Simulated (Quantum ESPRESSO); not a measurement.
# The Mg K edge of MgSe with and without a core hole

MgSe (space group F4̄3m, No. 216); a = 5.938 Å. Nearest to the absorbing atom are four Se at 2.57 Å. The Mg K edge was computed with PBEsol in Quantum ESPRESSO's XSpectra, from dipole transitions into the empty bands. The lines are broadened by a Lorentzian of 0.4 eV half width that widens to 1.75 eV at 25 eV.

Both curves are for the same site and scaled to the same mean over the first 20 eV, so a change of the whole doesn't show. Each counts energy from its own lowest empty level, which the hole pulls down as well. On this axis features above it can thus move up, and out of the first few eV.

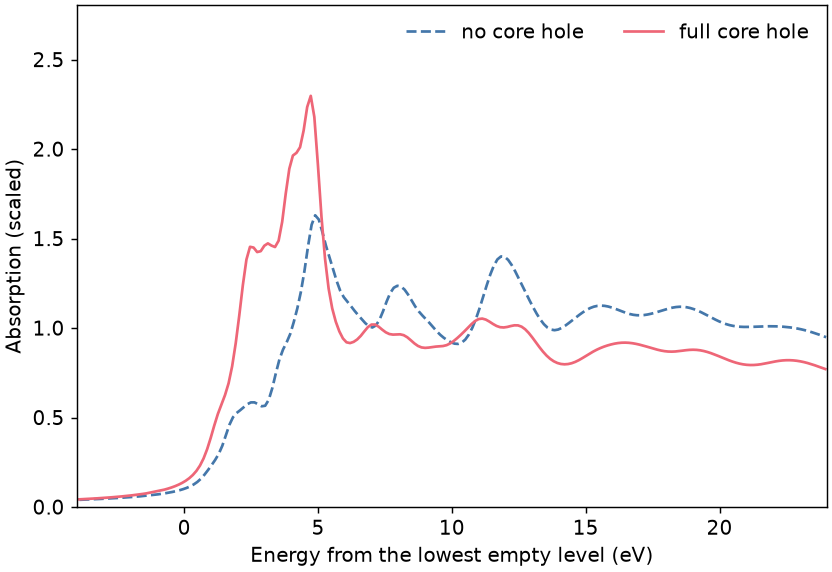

With the hole, the first 6 eV of the scaled curve hold 1.6 times the weight that they hold without it. Point by point the curves differ by up to 41 % of the greatest height. A core hole attracts the excited electron and pulls the empty states of its atom down. The holes repeat every 5.9 Å, close enough that they may still act on each other. MgSe normally takes another structure (Fm3̄m).

Measured cost of the runs behind these results (PBEsol, MgSe, cutoff 40 Ry), all on 4 MPI ranks of Intel Xeon Platinum 8488C (Sapphire Rapids), shared host:

| program | run | atoms | k-mesh | core hole | wall time |
| --- | --- | --- | --- | --- | --- |
| Quantum ESPRESSO's pw.x | SCF | 2 | 8×8×8 | – | 3.7 s |
| Quantum ESPRESSO's xspectra.x | absorption spectrum | 2 | 7×7×7 | – | 14 s |
| Quantum ESPRESSO's pw.x | SCF | 8 | 3×3×3 | FCH | 9.7 s |
| Quantum ESPRESSO's xspectra.x | absorption spectrum | 8 | 4×4×4 | FCH | 29 s |

Each time is that of one step. Some steps read the files of earlier runs, which need not all be listed here.

[This study's Quantum ESPRESSO runs used version 7.5.]
